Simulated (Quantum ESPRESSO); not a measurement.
# Counting the atoms in a cell of LaPd₃S₄

LaPd₃S₄ (space group Pm3̄n, No. 223), a = 6.686 Å. The picture shows the structure after relaxing cell and atoms with PBEsol in Quantum ESPRESSO.

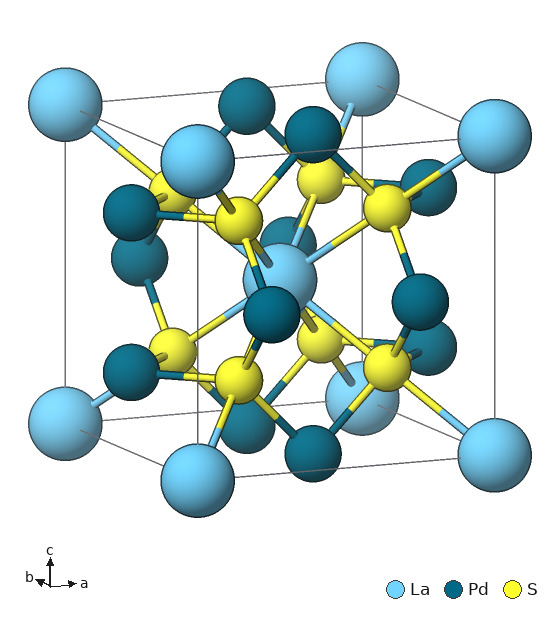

An atom on a face belongs half to this cell, one on an edge a quarter and one at a corner an eighth, since the neighbouring cells share it. That gives:

| element | place | drawn | share of each | atoms |
| --- | --- | --- | --- | --- |
| La | at a corner | 8 | 1/8 | 1 |
| La | inside | 1 | 1 | 1 |
| Pd | on a face | 12 | 1/2 | 6 |
| S | inside | 8 | 1 | 8 |

So the cell holds 2 La, 6 Pd and 8 S, which is two formula units of LaPd₃S₄.

Its volume is 298.87 Å³ and the atoms in it weigh 1172.81 u, so the density is 1172.81 × 1.6605 / 298.87 = 6.52 g/cm³.

Run time: 29 min on 4 MPI ranks of Arm Neoverse N1, shared host (Quantum ESPRESSO's pw.x, cell relaxation, PBEsol, LaPd3S4, 16 atoms, k-mesh 4×4×4, cutoff 612.3 eV).

[This study's Quantum ESPRESSO runs used version 7.5.]
